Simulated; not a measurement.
# Single-point calculation of GdCoC

- system: GdCoC (P4₂/mmc, 6 atoms in the cell)
- method: DFT PBE, scalar-relativistic, plane waves, PAW; levels and slopes on a dense k mesh at the converged density, spin-polarised

The structure derives from a Materials Project entry. Figures and captions count atoms from 1; the log counts them from 0 in places.

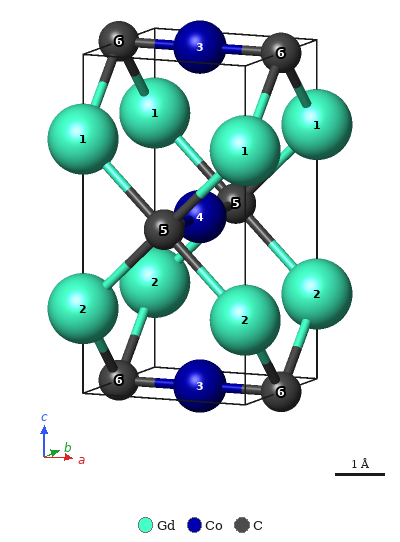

*The input geometry (ball-and-stick view of the cell of the calculation, seen slightly off an axis; atoms are numbered from 1 in the order of the input).*

Near neighbours in the crystal (not all of them lie inside the picture): Gd has 4 C at 2.54 Å; Co has 2 C at 1.82 Å; C has 2 Co at 1.82 Å and 4 Gd at 2.54 Å.

### Input file
```yaml
crystal:
  lattice:
    - [3.64465736, 0.0, 0.0]
    - [0.0, 3.64465736, 0.0]
    - [0.0, 0.0, 7.05709932]
  atoms:
    - { symbol: Gd, position: [0.0, 0.0, 0.75], spin: 7.0 }
    - { symbol: Gd, position: [0.0, 0.0, 0.25], spin: 7.0 }
    - { symbol: Co, position: [0.5, 0.5, 0.0], spin: -3.0 }
    - { symbol: Co, position: [0.5, 0.5, 0.5], spin: -3.0 }
    - { symbol: C, position: [0.5, 0.0, 0.5] }
    - { symbol: C, position: [0.0, 0.5, 0.0] }
basis:
  ecutwfc: 420
kpoints:
  mp_grid: { grid: [12, 12, 6] }
hamiltonian:
  xc: pbe
  pseudopotentials: { kind: paw }
scf:
  occupations: { method: gaussian, width: 0.05 }
output:
  forces: true
  eigenvalues: true
  eigenstates:
    nscf_kmesh: { grid: [30, 30, 16] }
    top_band: c6
    de_dk: true
    localisation: true
  stress: true
  populations: true
checkpoint:
  write: ck
  compress: false
  write_wavefunctions: false
  write_every: 100000
magnetization:
  spin_polarized: true
```

Launch command:
```bash
dft run input.yaml --threads 2 --pin off --max-ram 5120MiB --backend cpu --events-out ev --progress --plain --runs-dir out
```

### What the program printed
```
Gd: projections on atomic orbitals take those of the free atom [Kr 4d10] 4f7 5s2 5p6 5d1 6s2, of charge +0.00 (hamiltonian.pseudopotentials.projection_atoms); the dataset's partial waves leave at most 2.5e-4 of an orbital's norm unspanned inside its sphere
Engine: dft, aarch64-unknown-linux-gnu
Pseudopotentials: kind: paw
Pseudopotential: Gd, paw, valence charge 18, recommended cutoff 420 eV (normal), Gd.paw
Pseudopotential: Co, paw, valence charge 17, recommended cutoff 420 eV (normal), Co.paw
Pseudopotential: C, paw, valence charge 4, recommended cutoff 420 eV (normal), C.paw
Functional definition: PBE
  parameter kappa = 0.804
  parameter beta = 0.06672455060314922
  exchange = pbe_x(kappa = kappa, mu = beta*pi^2/3)
  correlation = pbe_c(beta = beta)
Crystal: 6 atoms, lattice volume = 93.743 Å³
Basis set: ecut = 420 eV, 1831 PW (Γ), exchange–correlation on 50×50×96 points (8 copies of the dense FFT grid, shifted against one another)
Bands: 59, of which v1, the nominal top of the filled ones, is band 39 counted from 1 (38 counted from 0)
Symmetry: 16 space group operations
Space group: P42/mmc (ITA 131), of the structure as read, at distance tolerance 4.5e-5 Å
Magnetic group: BNS 131.435 (UNI 1095), of the structure as read, at distance tolerance 4.5e-5 Å
k-points: 112 of 864
Non-local potential: Gd, projectors of the file, l = 0: 3, l = 1: 2, l = 2: 2, l = 3: 3
Non-local potential: Co, projectors of the file, l = 0: 3, l = 1: 2, l = 2: 3, l = 3: 1
Non-local potential: C, projectors of the file, l = 0: 2, l = 1: 2, l = 2: 1
PAW form: soft (Blöchl's): semilocal exchange-correlation on the pseudo side does not see the compensation charge
PAW one-centre angular grid: Gd, 590 points (default); XC on 64 Gauss nodes
PAW one-centre angular grid: Co, 590 points (default); XC on 64 Gauss nodes
PAW one-centre angular grid: C, 110 points (default); XC on 64 Gauss nodes
Initial density: superposition of atomic densities (chi_scale 0.1, normalization cell, long waves kept (reshape's long-wave potential 0.00 eV rms))
Starting moments: Σ|m| = 20 μB on 4 of 6 sites
Initial wavefunctions: pseudopotential atomic-orbital guess
Functional: x = pbe(κ = 0.804, μ = 0.2195149727645171), c = pbe(β = 0.06672455060314922)
SCF iter   1: F=—  HF=-29426.430204 eV  |F-HF|=—  |Δ(HF+E_count)|=         —  Δρ=1.94e-1 (↑4.75e-2 ↓1.94e-1)  dr2=3.55e1  dr2_m=6.95e0  M=11.110 μB ∫|m|=17.422 μB  β_m=0.30  ethr=3.10e-3  ⟨swp⟩=5.6  Hψ=44877  notcnv=0  defer=237
Mixer restart at iter 1: flushing history
preconditioner: auto → Kerker (q_TF=auto, 2.646 Å⁻¹)  [metal: Δε(μ)=0.002 eV  Ē_g=10.269 eV  σ=0.050 eV  W_gap=0.02  n_scr=36 (ndim 8)  ℏωp=29.2 eV  f_vac=0.000  D(μ)=8.76/eV (n_scr^D=116)]
spin=Collinear: Kerker preconditioning applied to the charge; magnetization (m = ρ↑ − ρ↓) channel mixes plain (no charge-response kernel on spin).
SCF iter   2: F=—  HF=-29418.183004 eV  |F-HF|=—  |Δ(HF+E_count)|=    8.25e0  Δρ=7.92e-2 (↑7.28e-2 ↓7.92e-2)  dr2=2.45e0  dr2_m=4.50e0  M=11.470 μB ∫|m|=17.050 μB  β_m=0.38  ethr=3.10e-3  ⟨swp⟩=3.1  Hψ=28666  notcnv=0  defer=1991
SCF iter   3: F=—  HF=-29418.448389 eV  |F-HF|=—  |Δ(HF+E_count)|=   2.65e-1  Δρ=6.74e-2 (↑6.74e-2 ↓5.63e-2)  dr2=5.77e-1  dr2_m=3.13e0  M=12.021 μB ∫|m|=16.537 μB  β_m=0.42  ethr=3.10e-3  ⟨swp⟩=2.4  Hψ=20954  notcnv=0  defer=2151
SCF iter   4: F=—  HF=-29419.958530 eV  |F-HF|=—  |Δ(HF+E_count)|=    1.51e0  Δρ=5.23e-2 (↑5.23e-2 ↓1.63e-2)  dr2=1.61e0  dr2_m=8.88e-1  M=12.700 μB ∫|m|=15.853 μB  β_m=0.73  ethr=7.39e-4  ⟨swp⟩=3.0  Hψ=25431  notcnv=0  defer=2102
SCF iter   5: F=—  HF=-29420.158657 eV  |F-HF|=—  |Δ(HF+E_count)|=   2.00e-1  Δρ=1.46e-2 (↑1.05e-2 ↓1.46e-2)  dr2=2.14e-1  dr2_m=1.85e-2  M=13.423 μB ∫|m|=15.139 μB  β_m=0.87  ethr=7.39e-4  ⟨swp⟩=3.0  Hψ=27885  notcnv=0  defer=2063
SCF iter   6: F=—  HF=-29420.295575 eV  |F-HF|=—  |Δ(HF+E_count)|=   1.37e-1  Δρ=1.23e-2 (↑1.23e-2 ↓1.05e-2)  dr2=3.09e-1  dr2_m=1.22e-3  M=13.395 μB ∫|m|=15.160 μB  β_m=0.93  ethr=2.74e-4  ⟨swp⟩=2.9  Hψ=27387  notcnv=0  defer=2012
SCF iter   7: F=—  HF=-29420.326948 eV  |F-HF|=—  |Δ(HF+E_count)|=   3.14e-2  Δρ=1.89e-3 (↑9.39e-4 ↓1.89e-3)  dr2=1.81e-3  dr2_m=1.20e-3  M=13.367 μB ∫|m|=15.179 μB  β_m=0.97  ethr=2.74e-4  ⟨swp⟩=2.8  Hψ=20716  notcnv=0  defer=2012
SCF iter   8: F=—  HF=-29420.328231 eV  |F-HF|=—  |Δ(HF+E_count)|=   1.28e-3  Δρ=8.81e-4 (↑8.61e-4 ↓8.81e-4)  dr2=2.85e-4  dr2_m=5.76e-4  M=13.383 μB ∫|m|=15.149 μB  β_m=0.98  ethr=2.33e-6  ⟨swp⟩=2.1  Hψ=24493  notcnv=0  defer=1990
SCF iter   9: F=—  HF=-29420.328465 eV  |F-HF|=—  |Δ(HF+E_count)|=   2.34e-4  Δρ=6.08e-4 (↑5.64e-4 ↓6.08e-4)  dr2=8.16e-4  dr2_m=1.44e-5  M=13.400 μB ∫|m|=15.116 μB  β_m=0.98  ethr=3.65e-7  ⟨swp⟩=2.0  Hψ=22041  notcnv=0  defer=2003
SCF iter  10: F=—  HF=-29420.328447 eV  |F-HF|=—  |Δ(HF+E_count)|=   1.83e-5  Δρ=1.64e-4 (↑1.64e-4 ↓1.46e-4)  dr2=1.79e-5  dr2_m=1.56e-5  M=13.402 μB ∫|m|=15.110 μB  β_m=0.79  ethr=3.65e-7  ⟨swp⟩=2.0  Hψ=21576  notcnv=0  defer=1990
SCF iter  11: F=—  HF=-29420.328169 eV  |F-HF|=—  |Δ(HF+E_count)|=   2.78e-4  Δρ=1.02e-4 (↑1.02e-4 ↓5.06e-5)  dr2=3.78e-6  dr2_m=4.23e-6  M=13.403 μB ∫|m|=15.108 μB  β_m=0.89  ethr=2.30e-8  ⟨swp⟩=2.0  Hψ=20627  notcnv=0  defer=1999
SCF iter  12: F=—  HF=-29420.328171 eV  |F-HF|=—  |Δ(HF+E_count)|=   2.08e-6  Δρ=2.97e-5 (↑1.43e-5 ↓2.97e-5)  dr2=8.60e-7  dr2_m=2.42e-7  M=13.405 μB ∫|m|=15.105 μB  β_m=0.95  ethr=4.84e-9  ⟨swp⟩=2.1  Hψ=20296  notcnv=0  defer=1997
SCF iter  13: F=—  HF=-29420.328171 eV  |F-HF|=—  |Δ(HF+E_count)|=   5.61e-8  Δρ=4.69e-6 (↑4.69e-6 ↓4.33e-6)  dr2=7.78e-8  dr2_m=1.75e-9  M=13.405 μB ∫|m|=15.104 μB  β_m=0.97  ethr=1.10e-9  ⟨swp⟩=2.1  Hψ=17732  notcnv=0  defer=1998
SCF iter  14: F=—  HF=-29420.328171 eV  |F-HF|=—  |Δ(HF+E_count)|=   9.92e-9  Δρ=5.15e-6 (↑5.15e-6 ↓1.51e-6)  dr2=2.43e-8  dr2_m=4.71e-9  M=13.405 μB ∫|m|=15.103 μB  β_m=0.99  ethr=9.98e-11  ⟨swp⟩=2.0  Hψ=19316  notcnv=0  defer=1999
SCF iter  15: F=—  HF=-29420.328171 eV  |F-HF|=—  |Δ(HF+E_count)|=   2.39e-9  Δρ=1.81e-6 (↑1.81e-6 ↓5.83e-7)  dr2=2.04e-9  dr2_m=8.66e-10  M=13.405 μB ∫|m|=15.103 μB  β_m=0.99  ethr=3.11e-11  ⟨swp⟩=2.1  Hψ=18015  notcnv=0  defer=1999
SCF iter  16: F=—  HF=-29420.328171 eV  |F-HF|=—  |Δ(HF+E_count)|=  1.46e-11  Δρ=5.42e-7 (↑5.42e-7 ↓2.92e-7)  dr2=1.16e-10  dr2_m=1.37e-10  M=13.405 μB ∫|m|=15.103 μB  β_m=1.00  ethr=2.62e-12  ⟨swp⟩=2.3  Hψ=21610  notcnv=0  defer=1999
SCF iter  17: F=—  HF=-29420.328171 eV  |F-HF|=—  |Δ(HF+E_count)|=  1.42e-10  Δρ=3.65e-7 (↑3.65e-7 ↓1.01e-7)  dr2=7.69e-11  dr2_m=4.03e-11  M=13.405 μB ∫|m|=15.103 μB  β_m=1.00  ethr=1.00e-12  ⟨swp⟩=1.0  Hψ=13217  notcnv=0  defer=1999
SCF iter  18: F=—  HF=-29420.328171 eV  |F-HF|=—  |Δ(HF+E_count)|=  7.28e-12  Δρ=1.28e-7 (↑7.48e-8 ↓1.28e-7)  dr2=2.64e-11  dr2_m=7.12e-13  M=13.405 μB ∫|m|=15.103 μB  β_m=0.85  ethr=1.00e-12  ⟨swp⟩=1.4  Hψ=13523  notcnv=0  defer=1999
SCF iter  19: F=—  HF=-29420.328171 eV  |F-HF|=—  |Δ(HF+E_count)|=  3.64e-12  Δρ=2.17e-8 (↑1.04e-8 ↓2.17e-8)  dr2=8.21e-13  dr2_m=4.43e-14  M=13.405 μB ∫|m|=15.103 μB  β_m=0.92  ethr=1.00e-12  ⟨swp⟩=1.0  Hψ=13216  notcnv=0  defer=1999
SCF iter  20: F=-29420.328171 eV  HF=-29420.328171 eV  |F-HF|=3.64e-12  |Δ(HF+E_count)|=    0.00e0  Δρ=6.76e-9 (↑6.76e-9 ↓3.59e-9)  dr2=6.32e-14  dr2_m=7.34e-15  M=13.405 μB ∫|m|=15.103 μB  ethr=1.00e-12  ⟨swp⟩=11.5  Hψ=67947  notcnv=0
SCF 1 converged in 20 iterations: F = -29420.328171 eV  dr2 = 6.32e-14
  greatest PAW one-centre occupation: 1.000 electrons in one spin orbital (limit 2), on the Co atom at site 3 (counted from 0), in its partial waves of l = 0
```

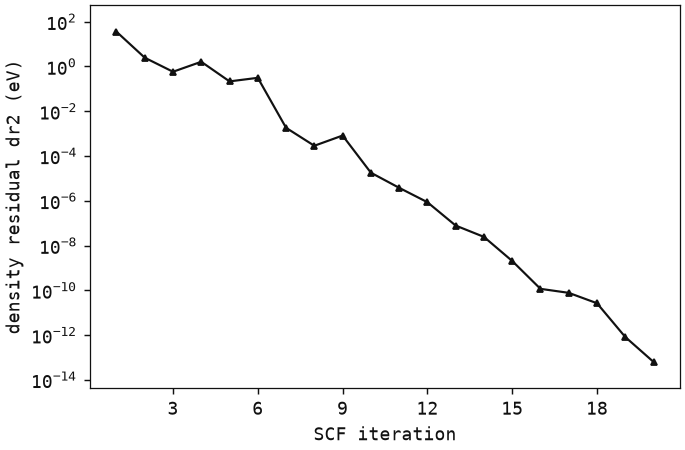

*Convergence of the self-consistent field: density residual dr2 against the SCF iteration.*

The residual falls unevenly and jumps up by a factor of two or more 2 times on the way down.

```
NSCF: frozen V_eff on 1224 k-points
SCF converged after 20 iterations
Magnetization: 13.4055 μB (45.7027 up, 32.2973 down)
Absolute magnetization: 15.1033 μB (∫|ρ↑−ρ↓|, with the PAW one-centre terms)
Spin contamination: 0.6803 ħ² per cell (⟨S²⟩ above its minimum at these occupations)
Per-site moments (μB) at R_I (Å): [(6.87624006023461, 1.0462830954042248), (6.87624006023461, 1.0462830954042248), (-0.35252209723615, 0.7517105805000001), (-0.3525220972361499, 0.7517105805000001), (-0.020906949945997278, 0.7517105805000001), (-0.020906949945996584, 0.7517105805000001)]
Free energy (F): -29420.328171 eV
Harris-Foulkes:  -29420.328171 eV  (|F-HF|=3.64e-12)
Internal energy: -29420.322888 eV  (E = F + TS)
E sigma→0 (E₀):  -29420.325530 eV
Entropy (-TS):   -0.005283 eV (-0.881 meV/atom)
Fermi energy:    13.915285 eV
--- Per-component energies (eV) ---
  E_band       = -560.389296
  E_kinetic    = 1894.929369
  E_local      = -10954.249045  (includes V_loc(G=0)·N_el)
  E_nonlocal   = 1532.248185
  E_hartree    = 4599.111148
  E_xc         = -883.608134
  E_vxc        = -1039.101435  (∫ρ·V_xc dr)
  E_paw        = -16122.811847  (= ΣΔE_a)
  E_vpaw       = -1192.438907  (= ΣTr[D̂ρ^β])
  E_aug_tail   = 0.000230  (compensation charges beyond the density's cutoff)
  E_ewald      = -9485.942793
  E_smearing   = -0.005283  (= −TS)
  E_closure    = 0.000000  (closes the sum)
  Σ components = -29420.328171   (vs F -29420.328171, Δ=0.00e0)
--- Forces (eV/Å), atoms counted from 1 ---
  atom   1  Gd     0.00000000     0.00000000     0.00000000
  atom   2  Gd     0.00000000     0.00000000    -0.00000000
  atom   3  Co     0.00000000     0.00000000     0.00000000
  atom   4  Co     0.00000000     0.00000000     0.00000000
  atom   5  C     -0.00000000     0.00000000     0.00000000
  atom   6  C      0.00000000     0.00000000     0.00000000
  max |Σ_I F_I| component: 8.33e-17 eV/Å
--- Stress (GPa, compression-positive) ---
       -1.667368       0.000000       0.000000
        0.000000      -1.667368       0.000000
        0.000000       0.000000      -0.090149
  P = ⅓ Tr σ = -1.1416 GPa (-11.416 kbar)
--- Band table (eV; the first three rows and the last of 224) ---
  k-point 0 ↑: bands = ["-80.5449", "-80.5447", "-44.3883", "-44.3883", "-43.5636", "-43.5612", "-43.5455", "-43.5455", "-30.4106", "-30.3801", "-8.2533", "-7.7280", "-7.7280", "-7.6646", "-7.6646", "-7.6577", "2.6709", "3.7250", "9.5179", "9.9021", "9.9449", "9.9449", "10.0115", "10.0157", "10.0324", "10.0324", "10.0409", "10.0409", "10.0628", "10.1174", "10.1344", "10.1344", "10.2790", "10.8734", "11.7376", "11.7376", "11.7760", "11.8935", "12.3838", "12.6335", "12.6558", "12.6558", "12.8515", "13.1710", "13.1710", "13.2739", "13.2739", "13.7739", "15.0925", "15.1588", "17.3865", "17.4121", "18.1088", "18.9270", "18.9270", "18.9452", "19.0483", "20.9944", "20.9944"]
  k-point 1 ↑: bands = ["-80.5448", "-80.5447", "-44.3883", "-44.3883", "-43.5634", "-43.5613", "-43.5455", "-43.5455", "-30.4086", "-30.3822", "-8.2161", "-7.7241", "-7.7241", "-7.7006", "-7.6686", "-7.6686", "2.7422", "3.6544", "9.5511", "9.9113", "9.9481", "9.9481", "9.9958", "10.0245", "10.0312", "10.0312", "10.0428", "10.0428", "10.0663", "10.1136", "10.1230", "10.1230", "10.2264", "10.6662", "11.8134", "11.8134", "12.0129", "12.0413", "12.4177", "12.6479", "12.6504", "12.6504", "12.8367", "13.0773", "13.0773", "13.2818", "13.2818", "13.7038", "15.0789", "15.2010", "17.2300", "17.2642", "18.2107", "18.8777", "18.8777", "18.9526", "19.0419", "21.0571", "21.1393"]
  k-point 2 ↑: bands = ["-80.5448", "-80.5448", "-44.3883", "-44.3883", "-43.5630", "-43.5618", "-43.5455", "-43.5455", "-30.4030", "-30.3878", "-8.1127", "-7.8155", "-7.7138", "-7.7138", "-7.6791", "-7.6791", "2.9360", "3.4619", "9.6513", "9.9153", "9.9554", "9.9554", "9.9655", "10.0292", "10.0292", "10.0475", "10.0475", "10.0477", "10.0759", "10.0987", "10.0987", "10.1032", "10.1314", "10.3540", "12.0097", "12.0097", "12.2538", "12.4228", "12.5866", "12.6127", "12.6127", "12.6875", "12.7965", "12.8849", "12.8849", "13.2844", "13.2844", "13.4722", "15.0974", "15.2640", "16.9033", "17.0014", "18.5136", "18.7955", "18.7955", "18.9724", "19.0239", "19.9456", "21.4171"]
  k-point 111 ↓: bands = ["-80.9944", "-80.9944", "-44.7559", "-44.7559", "-44.0747", "-44.0747", "-43.9866", "-43.9866", "-27.2867", "-27.2867", "-5.9219", "-5.9219", "-5.8567", "-5.8567", "-5.6291", "-5.6291", "4.7219", "4.7219", "8.6161", "8.6161", "10.1053", "10.1053", "10.3707", "10.3707", "11.8683", "11.8683", "12.8255", "12.8255", "13.3242", "13.3242", "14.1049", "14.1049", "14.8480", "14.8480", "15.0826", "15.0826", "15.1200", "15.1200", "15.2016", "15.2016", "15.2841", "15.2841", "15.3180", "15.3180", "15.3700", "15.3700", "15.6583", "15.6583", "16.2203", "16.2203", "17.5472", "17.5472", "19.9120", "19.9120", "20.5461", "20.5461", "22.0527", "22.0527", "23.7310"]
--- Löwdin populations: 6 sites ---
  site symbol       q [e]    m [muB]
     0     Gd     17.6434     7.1257
     1     Gd     17.6434     7.1257
     2     Co     16.4447    -0.3975
     3     Co     16.4447    -0.3975
     4      C      4.7671    -0.0361
     5      C      4.7671    -0.0361
  spilling = 0.003711 (of n_electrons = 78.000000)
--- Fermi surface from the table of eigenstates, both spin states counted (twice the sheets' area in a run without spin) ---
  How far the three rows differ hints at the mesh's error and does not bound it.
  reading                E - E_F (eV)   area (Å⁻²)  resistivity times mean free path along x, y, z (Ω·m²), under one mean free path over the surface
  by tetrahedra          not read: the table's bands end at the surface's level or under it (raise output.eigenstates.top_band)
  by the states' slopes  not read: the table lacks a row of a band that the level cuts (widen output.eigenstates.e_range, raise output.eigenstates.top_band)
  on every second point  not read: the table's bands end at the surface's level or under it (raise output.eigenstates.top_band)
```

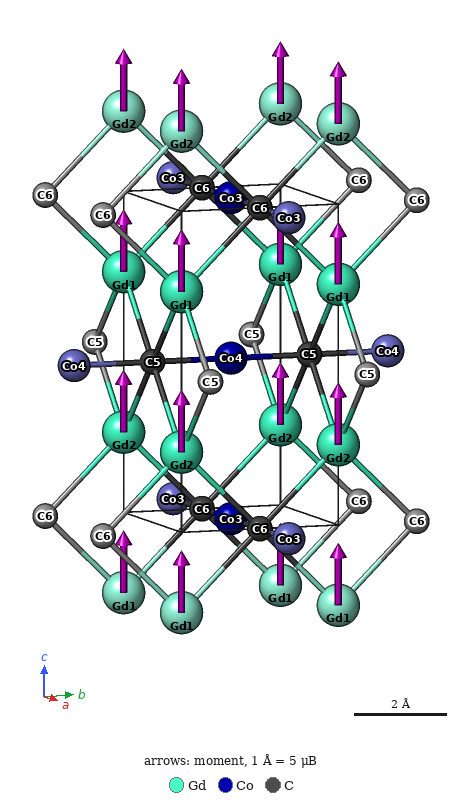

*Magnetic moments of the sites as pink arrows (ball-and-stick view of the cell of the calculation, seen slightly off an axis; neighbours outside the cell are drawn fainter; atoms are numbered from 1 in the order of the input); small moments hardly show. The run is collinear, so the axis drawn is arbitrary.*

Site moments: Gd1, Gd2 (6.88 μB); Co3, Co4 (−0.35 μB). They are counted near the atoms and needn't add up to the moment of the cell.

### Results in brief

| quantity | value |
| --- | --- |
| outcome | converged |
| space group (tolerance 0.01 Å) | P4₂/mmc (131) |
| electrons treated | 78 |
| free energy | −29420.3282 eV |
| Fermi energy | 13.915 eV |
| net moment of the cell | 13.41 μB |
| integrated absolute moment | 15.10 μB |
| pressure | −1.14 GPa |
| largest force (length of the vector) | under 0.001 eV/Å |
| hardware | 2 threads of Arm Neoverse N1, 98 GiB of memory available, shared host |
| wall time | 10 min (CPU time 20 min) |
| peak memory | 3.9 GiB |
